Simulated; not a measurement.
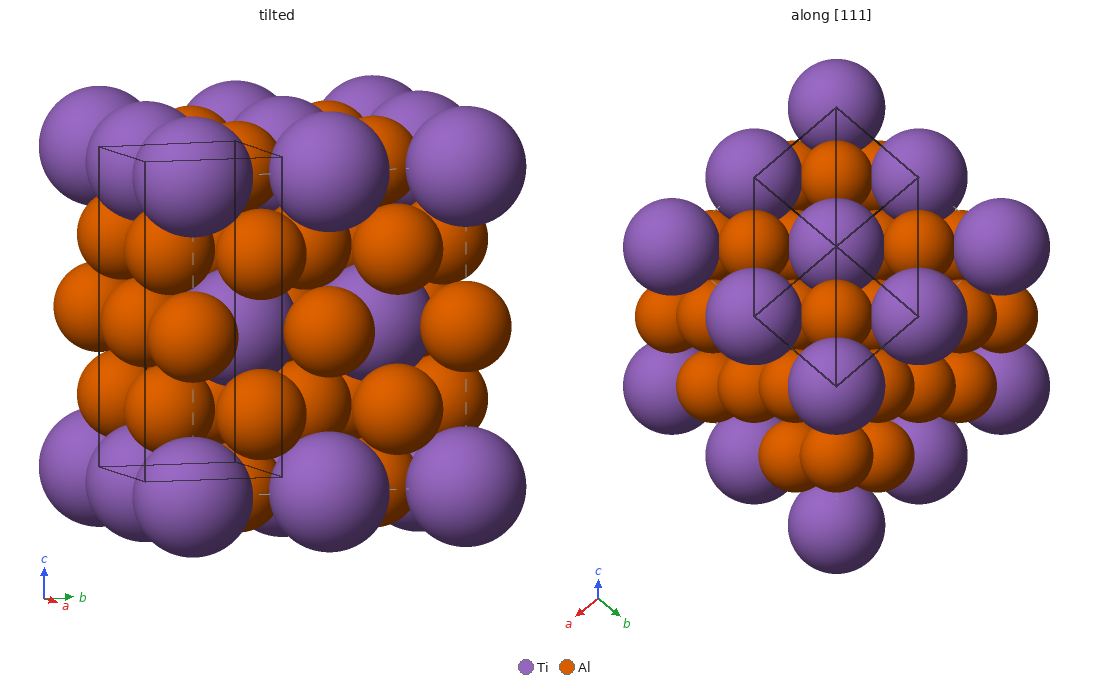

We look at a space-filling model of the crystal slightly off an axis and along [111]. The solid box is one conventional unit cell, and 2×2×1 cells are shown.

- Chemical formula TiAl$_{3}$.
- The symmetry is that of I4/mmm (No. 139), on a body-centred tetragonal lattice.
- The cell comprises 2 formula units: 2 Ti, 6 Al.
- Ti is surrounded by twelve Al in a cuboctahedral arrangement. About every Al there are eight Al and four Ti in a cuboctahedral arrangement.

It derives from a structure listed in the Materials Project. A relaxation with the program, DFT PBEsol, scalar-relativistic, plane waves, PAW gave the geometry drawn.

Timing: the PBEsol cell relaxation behind this took 51 s of wall time on one thread of Intel Xeon Platinum 8488C (Sapphire Rapids). Shared host; development build.
